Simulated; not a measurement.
# Te2Mo (layers cut from the bulk crystal): the gap up the ladder of methods

What gap does each level of theory give for Te2Mo (layers cut from the bulk crystal), and in what time?

Method: density functionals, hybrids and G0W0, plane waves, PAW.

## Step 1: The structure

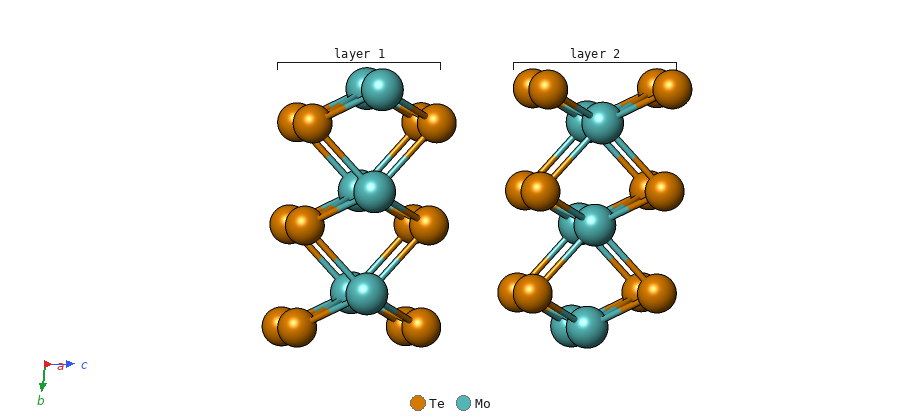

The cell as given, from the side, with the c axis across the page (tellurium orange, molybdenum teal). 2×3×1 cells are drawn.

The cell holds 6 atoms: 4 Te and 2 Mo. Cell: a = 3.439 Å, b = 3.439 Å, c = 43.800 Å, α = 90.0°, β = 90.0°, γ = 120.0°. It derives from Te2Mo. Regions: layer 1, 3 atoms (2 Te and 1 Mo); layer 2, 3 atoms (2 Te and 1 Mo). Vacuum lies along c.

The structure was relaxed with PBEsol-D3(BJ). At the settings of the band run the largest force is still 0.12 eV/Å. The runs that relaxed it are not among those shown. Spin-orbit coupling is left out unless a step names it. The default PAW set here is soft_2. Its files were made with PBE. The Coulomb interaction is cut off across the vacuum.

## Step 2: PBEsol on the 6×6×1 mesh

Levels along a band path and on the mesh show where this functional puts the band edges.

This step: DFT, PBEsol, plane waves, PAW.

Contents of input.yaml:

```yaml
crystal:
  lattice:
    - [3.4389077306, 0.0, 0.0]
    - [-1.7194538653, 2.978181456, 0.0]
    - [0.0, 0.0, 43.8]
  atoms:
    - { symbol: Te, position: [0.3333333333, 0.6666666667, 0.3824180727] }
    - { symbol: Mo, position: [0.6666666667, 0.3333333333, 0.4238418147] }
    - { symbol: Te, position: [0.3333333333, 0.6666666667, 0.4653490213] }
    - { symbol: Te, position: [0.6666666667, 0.3333333333, 0.5346509787] }
    - { symbol: Mo, position: [0.3333333333, 0.6666666667, 0.5761581853] }
    - { symbol: Te, position: [0.6666666667, 0.3333333333, 0.6175819273] }
  periodic: [true, true, false]
kpoints:
  mp_grid: { grid: [6, 6, 1] }
  band_path:
    path:
      - [0, 0, 0]
      - [0.5, 0, 0]
      - [0.3333333333333, 0.3333333333333, 0]
      - [0, 0, 0]
    npoints: 6
hamiltonian:
  xc: pbesol
scf:
  occupations: { method: fermi_dirac, width: 0.02 }
  n_extra_bands: 6
output:
  eigenvalues: true
  forces: true
  stress: true
```

Launch:

```console
> dft run input.yaml --threads 32 --pin off --max-ram 129024MiB --backend cuda --events-out ev --progress --plain --runs-dir out --devices 1 --max-vram 157GiB  # rebuilt from the run's record
```

Numbers of over 12 decimals in the logs are rounded to 6 here.

The log of the run:

```text
scf.n_extra_bands = 6 over 46 filled bands (N_el = 92.0): the run solves 52 bands
GPUs: using 1 of 1 available (devices: 1).
Engine: dft, aarch64-unknown-linux-gnu
Pseudopotentials: kind: paw
Pseudopotential: Te, paw, valence charge 16, recommended cutoff 420 eV (normal), Te.paw
Pseudopotential: Mo, paw, valence charge 14, recommended cutoff 420 eV (normal), Mo.paw
Functional definition: PBEsol
  exchange = pbesol_x
  correlation = pbesol_c
device memory: the entry about to start is reckoned to put 12.7 GiB on a device that reports 182.5 GiB free (of which the cap on the GPU budget leaves the run 157.0 GiB)
GPU FFT provider: cuFFT
GPU libraries: cuBLAS 13.8.1, cuFFT 12.4.0, cuSOLVER 12.3.2
GPU matrix products: emulated (plane waves: as basis.precision tells), large ones in fixed point in workspaces of 1.00 GiB
Crystal: 6 atoms, lattice volume = 448.586 Å³
Basis set: ecut = 420 eV, 8715 PW (Γ), exchange–correlation on 48×48×600 points (8 copies of the dense FFT grid, shifted against one another)
Bands: 52, of which v1, the nominal top of the filled ones, is band 46 counted from 1 (45 counted from 0)
Symmetry: 12 space group operations
Space group: P-3m1 (ITA 164), of the structure as read, at distance tolerance 7.7e-5 Å
k-points: 7 of 36
Non-local potential: Te, projectors of the file, l = 0: 2, l = 1: 2, l = 2: 2, l = 3: 2
Non-local potential: Mo, projectors of the file, l = 0: 3, l = 1: 2, l = 2: 2, l = 3: 1
PAW form: soft (Blöchl's): semilocal exchange-correlation on the pseudo side does not see the compensation charge
PAW frozen core: Te, regenerated for the run's functional, and the local potential with it (the file was generated under x = pbe(κ = 0.804, μ = 0.219515), c = pbe(β = 0.066725))
PAW frozen core: Mo, regenerated for the run's functional, and the local potential with it (the file was generated under x = pbe(κ = 0.804, μ = 0.219515), c = pbe(β = 0.066725))
PAW one-centre angular grid: Te, 590 points (default); XC on 64 Gauss nodes
PAW one-centre angular grid: Mo, 590 points (default); XC on 64 Gauss nodes
Initial density: superposition of atomic densities (neutral atoms: chi_scale 0, normalization atom), corrected by the library's trained network
Initial wavefunctions: pseudopotential atomic-orbital guess
GPU buffer pool allocated for 172800 grid points (all kernels)
GPU transforms: local potential and band sums: pruned to the plane-wave sphere, on 24×24×300
Functional: x = pbesol(κ = 0.804, μ = 0.123457), c = pbesol(β = 0.046)
SCF iter   1: F=—  HF=-37402.568544 eV  |F-HF|=—  |Δ(HF+E_count)|=         —  Δρ=3.48e-3  dr2=1.16e-1  ethr=1.77e-3  ⟨swp⟩=15.6  Hψ=2245  notcnv=0
preconditioner: auto → Resta (q_TF=auto, 2.095 Å⁻¹)  ε∞=3.5  [insulator: Δε(μ)=0.711 eV  Ē_g=6.642 eV  σ=0.020 eV  W_gap=1.00  n_scr=28 (ndim 8)  ℏωp=10.5 eV  f_vac=0.675  D(μ)=0.00/eV (n_scr^D=0)  ε∞_Penn≈3.5  vacuum switching on, ρ_ref=3.2e-3 e/Å³]
SCF iter   2: F=—  HF=-37402.568339 eV  |F-HF|=—  |Δ(HF+E_count)|=   2.05e-4  Δρ=2.14e-3  dr2=1.36e-1  ethr=1.26e-4  ⟨swp⟩=4.4  Hψ=777  notcnv=0  defer=10
SCF iter   3: F=—  HF=-37402.559938 eV  |F-HF|=—  |Δ(HF+E_count)|=   8.40e-3  Δρ=1.21e-3  dr2=6.68e-3  ethr=1.26e-4  ⟨swp⟩=3.0  Hψ=538  notcnv=0  defer=10
SCF iter   4: F=—  HF=-37402.560983 eV  |F-HF|=—  |Δ(HF+E_count)|=   1.05e-3  Δρ=2.48e-4  dr2=1.67e-4  ethr=7.26e-6  ⟨swp⟩=3.4  Hψ=649  notcnv=0  defer=10
SCF iter   5: F=—  HF=-37402.560900 eV  |F-HF|=—  |Δ(HF+E_count)|=   8.38e-5  Δρ=4.80e-5  dr2=2.33e-5  ethr=1.82e-7  ⟨swp⟩=4.3  Hψ=896  notcnv=0  defer=10
SCF iter   6: F=—  HF=-37402.561593 eV  |F-HF|=—  |Δ(HF+E_count)|=   6.94e-4  Δρ=3.03e-5  dr2=1.54e-5  ethr=2.53e-8  ⟨swp⟩=4.1  Hψ=822  notcnv=0  defer=10
SCF iter   7: F=—  HF=-37402.561594 eV  |F-HF|=—  |Δ(HF+E_count)|=   3.82e-7  Δρ=2.63e-5  dr2=1.19e-5  ethr=1.67e-8  ⟨swp⟩=2.9  Hψ=507  notcnv=0  defer=10
SCF iter   8: F=—  HF=-37402.561593 eV  |F-HF|=—  |Δ(HF+E_count)|=   7.60e-7  Δρ=6.88e-6  dr2=7.33e-7  ethr=1.29e-8  ⟨swp⟩=2.7  Hψ=500  notcnv=0  defer=10
SCF iter   9: F=—  HF=-37402.561593 eV  |F-HF|=—  |Δ(HF+E_count)|=   1.23e-7  Δρ=4.42e-6  dr2=2.84e-7  ethr=7.97e-10  ⟨swp⟩=3.3  Hψ=609  notcnv=0  defer=10
SCF iter  10: F=-37402.561593 eV  HF=-37402.561593 eV  |F-HF|=9.90e-9  |Δ(HF+E_count)|=   3.84e-8  Δρ=6.25e-7  dr2=5.26e-9  ethr=1.09e-10  ⟨swp⟩=14.7  Hψ=1989  notcnv=0
SCF 1 converged in 10 iterations: F = -37402.561593 eV  dr2 = 5.26e-9
[...]
device memory: the entry about to start is reckoned to put 4.1 GiB on a device that reports 182.5 GiB free (of which the cap on the GPU budget leaves the run 157.0 GiB)
NSCF: frozen V_eff on 19 k-points, pencils in batches of 32, up to order 232
SCF converged after 10 iterations
Free energy (F): -37402.561593 eV
Harris-Foulkes:  -37402.561593 eV  (|F-HF|=9.90e-9)
Internal energy: -37402.561593 eV  (E = F + TS)
E sigma→0 (E₀):  -37402.561593 eV
Fermi energy:    -4.225872 eV
--- Per-component energies (eV) ---
  E_band       = -2725.489938
  E_kinetic    = 1616.026399
  E_local      = -506846.826405  (includes V_loc(G=0)·N_el)
  E_nonlocal   = -938.904373
  E_hartree    = 253069.102296
  E_xc         = -862.735657
  E_vxc        = -879.529994  (∫ρ·V_xc dr)
  E_paw        = -24628.899416  (= ΣΔE_a)
  E_vpaw       = -1814.421954  (= ΣTr[D̂ρ^β])
  E_aug_tail   = -0.000620  (compensation charges beyond the density's cutoff)
  E_ewald      = 241187.758324
  E_core_change = 1.917859  (= ΣΔE_core)
  E_smearing   = -0.000000  (= −TS)
  E_closure    = -0.000000  (closes the sum)
  Σ components = -37402.561593   (vs F -37402.561593, Δ=0.00e0)
--- Forces (eV/Å), atoms counted from 1 ---
  atom   1  Te     0.00000000    -0.00000000    -0.11754624
  atom   2  Mo     0.00000000     0.00000000    -0.08534683
  atom   3  Te     0.00000000    -0.00000000    -0.03940940
  atom   4  Te     0.00000000     0.00000000     0.03940940
  atom   5  Mo     0.00000000    -0.00000000     0.08534683
  atom   6  Te    -0.00000000     0.00000000     0.11754624
  max |Σ_I F_I| component: 2.78e-17 eV/Å
--- 2D stress c σ (N/m, compression-positive) ---
        4.502576       0.000000       0.000000
       -0.000000       4.502576       0.000000
        0.000000       0.000000       0.000000
  P = ½ c Tr σ = 4.5026 N/m
--- Band table (eV; the first three rows and the last of 7) ---
[... rows of the band table ...]
  ° read free of the cell's end (the report's vacuum.weakly_bound_levels)
```

It took 1.7 s on 1 × NVIDIA GB200 with 32 threads of Arm Neoverse V2, shared host; peak memory 1.2 GiB.

Reading the cycles: dr2 is the Hartree energy of the density residual (eV), the measure of convergence; HF is the Harris–Foulkes estimate of the energy, which meets the free energy F at convergence.

This step gave:

```
filled bands                    : 46
gap                             : 0.7385 eV
valence top at                  : Γ
conduction bottom at            : k = (0.222, 0.222, 0.000)
least direct gap                : 1.260 eV
cell height                     : 43.8 Å
thickness between outer atoms   : 10.30 Å
ionisation potential (top face) : 4.585 eV
electron affinity (top face)    : 3.846 eV
```

Over mesh and path the gap is 0.738 eV, from k = Γ to k = (0.222, 0.222, 0.000). The least direct gap found is 1.260 eV, at k = (0.333, 0.333, 0.000). On the 6×6×1 mesh alone the same run gives 0.754 eV, so that mesh misses an edge of PBEsol: 0.754 − 0.738 = +0.016 eV.

## Step 3: PBEsol+SOC on the 6×6×1 mesh

This run has two-component orbitals with spin-orbit coupling.

This step: DFT, PBEsol with spin-orbit coupling, plane waves, PAW.

input.yaml: that of step 2 with these lines changed.

```diff
@@ -17,7 +17,7 @@
     path:
-      - [0, 0, 0]
-      - [0.5, 0, 0]
-      - [0.3333333333333, 0.3333333333333, 0]
-      - [0, 0, 0]
-    npoints: 6
+      - [0.0, 0.0, 0.0]
+      - [0.5, 0.0, 0.0]
+      - [0.3333333333, 0.3333333333, 0.0]
+      - [0.2222222222, 0.2222222222, 0.0]
+    npoints: 1
 hamiltonian:
@@ -26,3 +26,6 @@
   occupations: { method: fermi_dirac, width: 0.02 }
-  n_extra_bands: 6
+  n_extra_bands: 12
+magnetization:
+  noncollinear: true
+  spin_orbit: true
 output:
```

The log of the run:

```text
[...]
GPUs: using 1 of 1 available (devices: 1).
[...]
non-collinear run that drives no moment, with spin-orbit: no starting moment large enough to seed its density (crystal.atoms[].spin), no starting occupations that ask for one, no magnetisation constraint and no magnetic field, so the semilocal B_xc is pinned to zero
[...]
GPU FFT provider: cuFFT
GPU libraries: cuBLAS 13.8.1, cuFFT 12.4.0, cuSOLVER 12.3.2
[...]
Crystal: 6 atoms, lattice volume = 448.586 Å³
Basis set: ecut = 420 eV, 8715 PW (Γ), exchange–correlation on 48×48×600 points (8 copies of the dense FFT grid, shifted against one another)
Bands: 104, of which v1, the nominal top of the filled ones, is band 92 counted from 1 (91 counted from 0)
Symmetry: 12 space group operations + 12 with time reversal
[...]
k-points: 7 of 36
[...]
site 5: m = (+0.0000, +0.0000, +0.0000) μB, |m| = 0.0000 μB  (R = 1.11 Å)
Free energy (F): -37415.448899 eV
[...]
Internal energy: -37415.448899 eV  (E = F + TS)
E sigma→0 (E₀):  -37415.448899 eV
Fermi energy:    -4.207531 eV
[...]
--- Forces (eV/Å), atoms counted from 1 ---
  atom   1  Te     0.00000000    -0.00000000    -0.12960201
  atom   2  Mo    -0.00000000     0.00000000    -0.08587410
  atom   3  Te     0.00000000    -0.00000000    -0.02803930
  atom   4  Te    -0.00000000     0.00000000     0.02803930
  atom   5  Mo    -0.00000000    -0.00000000     0.08587410
  atom   6  Te    -0.00000000     0.00000000     0.12960201
  max |Σ_I F_I| component: 2.78e-17 eV/Å
--- 2D stress c σ (N/m, compression-positive) ---
        4.596768       0.000000       0.000000
        0.000000       4.596768       0.000000
        0.000000       0.000000       0.000000
  P = ½ c Tr σ = 4.5968 N/m
--- Band table (eV; the first three rows and the last of 7) ---
[... rows of the band table ...]
  ° read free of the cell's end (the report's vacuum.weakly_bound_levels)
[key lines of the parts left out:]
SCF converged after 12 iterations
Magnetization: |M| = 0.0000 μB,  M = (+0.0000, +0.0000, +0.0000) μB
```

Run time: 2 s. Hardware: 1 × NVIDIA GB200 with 32 threads; peak memory 1.4 GiB; 7.8 s of CPU time.

Numbers from this step:

```yaml
gap: 0.7431 eV
valence_top_at: Γ
conduction_bottom_at: k = (0.222, 0.222, 0.000)
least_direct_gap: 1.190 eV
cell_height: 43.8 Å
thickness_between_outer_atoms: 10.30 Å
ionisation_potential_top_face: 4.571 eV
electron_affinity_top_face: 3.827 eV
```

Over mesh and listed points the gap is 0.743 eV, from k = Γ to k = (0.222, 0.222, 0.000). The least direct gap found is 1.190 eV, at k = (0.333, 0.333, 0.000). On the 6×6×1 mesh alone the same run gives 0.762 eV, so that mesh misses an edge of PBEsol+SOC: 0.762 − 0.743 = +0.019 eV. PBEsol+SOC against PBEsol: 0.743 − 0.738 = +0.005 eV, with the same mesh, set of files (read in its fully relativistic form for the spin-orbit run) and cutoff, and both edges at the same k points. The spin-orbit run sees mesh and listed points alone, so its gap is an upper bound: the coupling can move an edge off these points, and the change over the zone, its sign included where it is small, is not known.

## Step 4: r2SCAN on the 6×6×1 mesh

r2SCAN is a meta-GGA: it depends on the kinetic-energy density as well as on the density and its gradient.

This step: DFT, r2SCAN, plane waves, PAW.

input.yaml: that of step 3 with these lines changed.

```diff
@@ -23,9 +23,6 @@
 hamiltonian:
-  xc: pbesol
+  xc: r2scan
 scf:
-  occupations: { method: fermi_dirac, width: 0.02 }
-  n_extra_bands: 12
-magnetization:
-  noncollinear: true
-  spin_orbit: true
+  occupations: { method: fixed }
+  n_extra_bands: 6
 output:
```

The log of the run:

```text
[...]
GPUs: using 1 of 1 available (devices: 1).
[...]
GPU FFT provider: cuFFT
GPU libraries: cuBLAS 13.8.1, cuFFT 12.4.0, cuSOLVER 12.3.2
[...]
Crystal: 6 atoms, lattice volume = 448.586 Å³
Basis set: ecut = 500 eV, 11427 PW (Γ), exchange–correlation on 108×108×1280 points (64 copies of the dense FFT grid, shifted against one another)
[...]
atom   6  Te    -0.00000000     0.00000000     0.28691137
  max |Σ_I F_I| component: 3.47e-18 eV/Å
--- 2D stress c σ (N/m, compression-positive) ---
       10.405209       0.000000       0.000000
       -0.000000      10.405209       0.000000
        0.000000       0.000000       0.000000
  P = ½ c Tr σ = 10.4052 N/m
--- Band table (eV; the first three rows and the last of 7) ---
[... rows of the band table ...]
  ° read free of the cell's end (the report's vacuum.weakly_bound_levels)
[key lines of the parts left out:]
SCF converged after 9 iterations
Free energy (F): -37915.899153 eV
Fermi energy:    -4.669951 eV
```

Run time: 1.8 s. Hardware: 1 × NVIDIA GB200 with 32 threads; peak memory 1.7 GiB; 6.6 s of CPU time.

This step gave:

- gap: 0.8786 eV
- valence top at: Γ
- conduction bottom at: k = (0.222, 0.222, 0.000)
- least direct gap: 1.354 eV
- ionisation potential (top face): 4.670 eV
- electron affinity (top face): 3.791 eV

Over mesh and listed points the gap is 0.879 eV, from k = Γ to k = (0.222, 0.222, 0.000). The least direct gap found is 1.354 eV, at k = (0.333, 0.333, 0.000). On the 6×6×1 mesh alone the same run gives 0.897 eV, so that mesh misses an edge of r2SCAN: 0.897 − 0.879 = +0.018 eV. r2SCAN against PBEsol: 0.879 − 0.738 = +0.141 eV. The runs also differ in plane-wave cutoff (420 eV and 500 eV), so how much of this comes from the functional alone is not known.

## Step 5: HSE06 on the 6×6×1 mesh

HSE06 mixes in a quarter of exact exchange at short range.

This step: DFT, HSE06, plane waves, PAW.

input.yaml: that of step 4 with these lines changed.

```diff
@@ -23,3 +23,3 @@
 hamiltonian:
-  xc: r2scan
+  xc: hse06
 scf:
@@ -29,3 +29 @@
   eigenvalues: true
-  forces: true
-  stress: true
```

The log of the run:

```text
[...]
GPUs: using 1 of 1 available (devices: 1).
[...]
davidson cushion auto → on  (no smearing: the cushion is to keep the highest requested band from converging to the state above it; pin scf.eigensolver.cushion to override)
[...]
GPU FFT provider: cuFFT
GPU libraries: cuBLAS 13.8.1, cuFFT 12.4.0, cuSOLVER 12.3.2
[...]
Crystal: 6 atoms, lattice volume = 448.586 Å³
Basis set: ecut = 420 eV, 8715 PW (Γ)
[...]
Free energy (F): -37854.967112 eV
Frozen-core exchange: fock
[...]
Internal energy: -37854.967112 eV  (E = F + TS)
E sigma→0 (E₀):  -37854.967112 eV
Fermi energy:    -4.829197 eV
[...]
--- Band table (eV; the first three rows and the last of 7) ---
[... rows of the band table ...]
  the weakly bound empty levels are not read free of the cell's end (exact_exchange)
```

Wall time 6.9 s (1 × NVIDIA GB200 with 32 threads); peak memory 2.7 GiB; 51 s of CPU time.

Numbers from this step:

```
gap                             : 1.146 eV
valence top at                  : Γ
conduction bottom at            : k = (0.222, 0.222, 0.000)
least direct gap                : 1.724 eV
ionisation potential (top face) : 4.829 eV
electron affinity (top face)    : 3.683 eV
exact-exchange fraction         : 0.25
```

Over mesh and listed points the gap is 1.146 eV, from k = Γ to k = (0.222, 0.222, 0.000). The least direct gap found is 1.724 eV, at k = (0.333, 0.333, 0.000). On the 6×6×1 mesh alone the same run gives 1.172 eV, so that mesh misses an edge of HSE06: 1.172 − 1.146 = +0.026 eV. HSE06 against PBEsol: 1.146 − 0.738 = +0.408 eV, with the same mesh, files and cutoff, and both edges at the same k points.

## Step 6: G0W0@PBEsol, 9×9×1 mesh, 1018 empty bands, screening to 100 eV

G0W0 replaces the xc potential by a self-energy built once from the orbitals of the start. Levels are corrected in the window of bands that the input names, at points of the mesh.

This step: G0W0 on PBEsol, plane waves, PAW.

input.yaml: that of step 5 with these lines changed.

```diff
@@ -14,16 +14,13 @@
 kpoints:
-  mp_grid: { grid: [6, 6, 1] }
-  band_path:
-    path:
-      - [0.0, 0.0, 0.0]
-      - [0.5, 0.0, 0.0]
-      - [0.3333333333, 0.3333333333, 0.0]
-      - [0.2222222222, 0.2222222222, 0.0]
-    npoints: 1
+  mp_grid: { grid: [9, 9, 1] }
 hamiltonian:
-  xc: hse06
+  xc: pbesol
 scf:
   occupations: { method: fixed }
-  n_extra_bands: 6
-output:
-  eigenvalues: true
+  convergence: { dr2_threshold: 1.0e-10 }
+gw:
+  n_empty_bands: 1018
+  ecut_chi: 100.0
+  qp_bands: [v2, c2]
+  qp_kpoints: band_edges
+  screening: { model: contour_deformation }
```

The log of the run:

```text
GPUs: using 1 of 1 available (devices: 1).
[...]
Crystal: 6 atoms, lattice volume = 448.586 Å³
Basis set: ecut = 420 eV, 8715 PW (Γ)
Bands: 56, of which v1, the nominal top of the filled ones, is band 46 counted from 1 (45 counted from 0)
Symmetry: 12 space group operations
[...]
k-points: 12 of 81
[...]
1    48     -2.1403   -12.6463    -4.0076   -17.0139  0.7156    -1.7754    -1.7803  root
[...]
11    45     -5.0422   -17.6747     0.2872   -17.4469  0.7093    -4.9828    -4.9827  root
    11    46     -4.8128   -18.1864     0.1210   -18.1610  0.7089    -4.7173    -4.7170  root
    11    47     -3.5508   -15.3821    -3.9577   -19.8546  0.7020    -3.0276    -3.0361  root
    11    48     -3.5508   -15.3821    -3.9577   -19.8546  0.7020    -3.0276    -3.0361  root
[key lines of the parts left out:]
SCF converged after 13 iterations
Free energy (F): -37402.562163 eV
Fermi energy:    -4.584793 eV
```

Elapsed: 56 s, on 1 × NVIDIA GB200 with 32 threads; peak memory 5.6 GiB.

This step gave:

```yaml
bands_summed: 1064
plane_waves_in_the_screening_matrix: 1013
g0w0_gap_over_the_corrected_points: 1.197 eV
k_of_the_valence_top: 0, 0, 0
k_of_the_conduction_bottom: 0.2222, 0.2222, 0
starting_gap_on_the_mesh: 0.7370 eV
z_at_the_valence_top: 0.7322
z_at_the_conduction_bottom: 0.7233
least_direct_g0w0_gap_over_the_corrected_points: 1.681 eV
```

Over 10 of 12 irreducible mesh points the G0W0 gap is 1.197 eV, from k = Γ to k = (0.222, 0.222, 0.000). The PBEsol gap of this run on the mesh is 0.737 eV. The two states that bound the G0W0 gap lie that far apart at the start, so the correction of the gap is 1.197 − 0.737 = +0.460 eV.

[end of part 1 of 2]

[Paths, hosts, dates, memory and timing lines, banners, echoed tables and standing remarks are left out of the program output.]

[Logs are printed without paths, hosts, clocks, repeated set-up lines and the standing remarks that a program may print on its own settings, such as how far it seeks lower states.]

[Runs of the session that timed out or met a known fault of the program may be left out.]

[Cells called generated may have been cut or substituted from an entry of the Crystallography Open Database or the Materials Project.]

[Hosts, paths, dates, database ids (printed as entryN), source tags and the programs' standing remarks are cut or masked in the printed files.]
